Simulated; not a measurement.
# Neighbours in LiC₆, shell by shell

LiC₆ (space group P6/mmm, No. 191), a = 4.324 Å and c = 3.742 Å. This is the relaxed structure, by PBE.

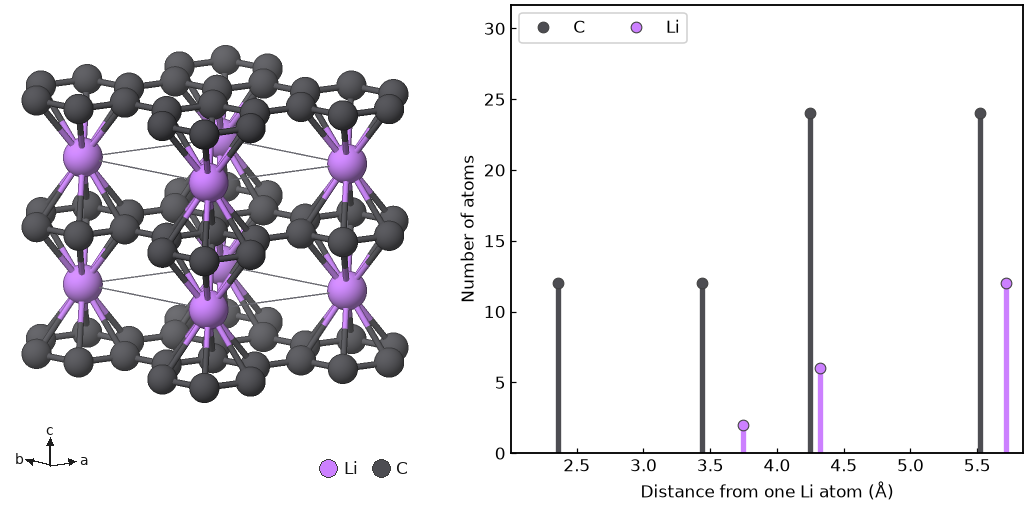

Counting outward from one Li, the atoms come in shells: 12 C at 2.36 Å, 12 C at 3.44 Å, 2 Li at 3.74 Å and 24 C at 4.25 Å. A pair distribution function has its peaks at these distances, each broadened by the atoms' motion. The nearest other Li atoms lie 3.74 Å away, 1.58 times as far as the first shell.

| distance (Å) | element | atoms |
| --- | --- | --- |
| 2.362 | C | 12 |
| 3.436 | C | 12 |
| 3.742 | Li | 2 |
| 4.248 | C | 24 |
| 4.324 | Li | 6 |
| 5.524 | C | 24 |
| 5.718 | Li | 12 |

The structure is taken as given: this run doesn't tell whether it is the form that the compound takes at room conditions.

Cost of the run (cell relaxation, PBE, LiC6, 7 atoms, k-mesh 10×10×11, cutoff 420 eV): 20 s of wall time on 1 thread of Intel Xeon 6975P-C (Granite Rapids), shared host.
